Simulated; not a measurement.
# Dielectric function of CaSe

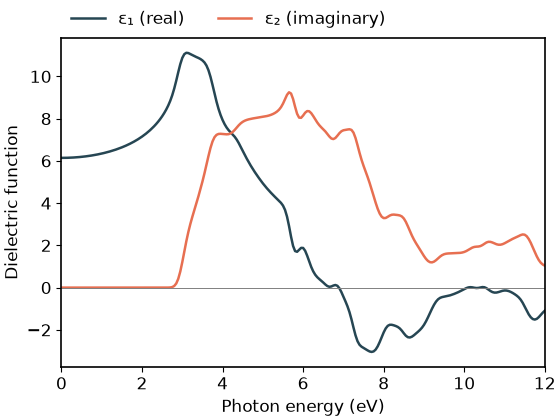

CaSe, cubic, space group Fm3̄m (No. 225), a = 5.912 Å. The response was computed with PBE, from independent transitions between the bands, on a mesh of 8 × 8 × 8 k-points, with Gaussian lines of 0.25 eV full width.

With the ions held still, the dielectric constant at zero frequency is 6.14; its root, 2.48, is the refractive index between the lattice vibrations and the gap. ε₂ is largest at 5.7 eV, where it reaches 9.25, with a further clear peak at 11.5 eV. ε₁ first turns negative at 6.9 eV. The smallest vertical gap on the mesh is 2.96 eV.

Weak waves in the curves can still stem from the k-mesh. Excitons are missing, so measured absorption is stronger near its onset. Local fields are left out too. The smallest gap of all, 2.09 eV on the mesh, is indirect; the weak absorption that sets in there needs phonons and is missing here. PBE as a rule gives too small gaps, so direct absorption probably starts at a higher energy in the real crystal.

Run time: 4.1 s on 4 threads of Intel Xeon Platinum 8559C (Emerald Rapids), shared host (SCF and optical response, PBE, CaSe, 2 atoms, k-mesh 7×7×7, cutoff 420 eV, dense mesh 8×8×8).
